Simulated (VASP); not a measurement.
# In: electron bands

In in the tetragonal space group I4/mmm; a = 3.251 Å and c = 4.947 Å. The plot shows bands computed with r²SCAN and spin–orbit coupling in VASP (14 × 14 × 14 k-points). Zero is the Fermi level.

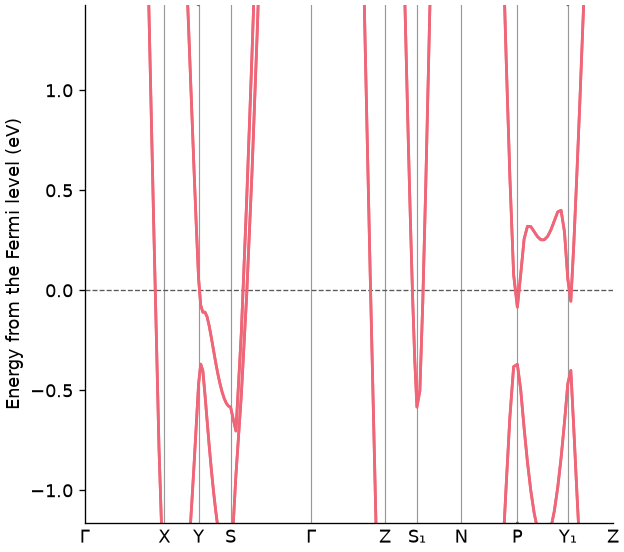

Two bands cross the Fermi level on these lines, each for both spins, so there is no gap. The lowest of them runs from −3.64 eV at N to 10.58 eV at Γ. Another, higher up, runs from −0.70 eV between S and Γ (about 7 % of the way from S) to 11.39 eV at Γ.

Run time: 13 min on 2 MPI ranks of Intel Xeon Platinum 8559C (Emerald Rapids), shared host (VASP, SCF and bands, r2SCAN, spin-orbit, In, 1 atom, k-mesh 14×14×14, cutoff 400 eV).
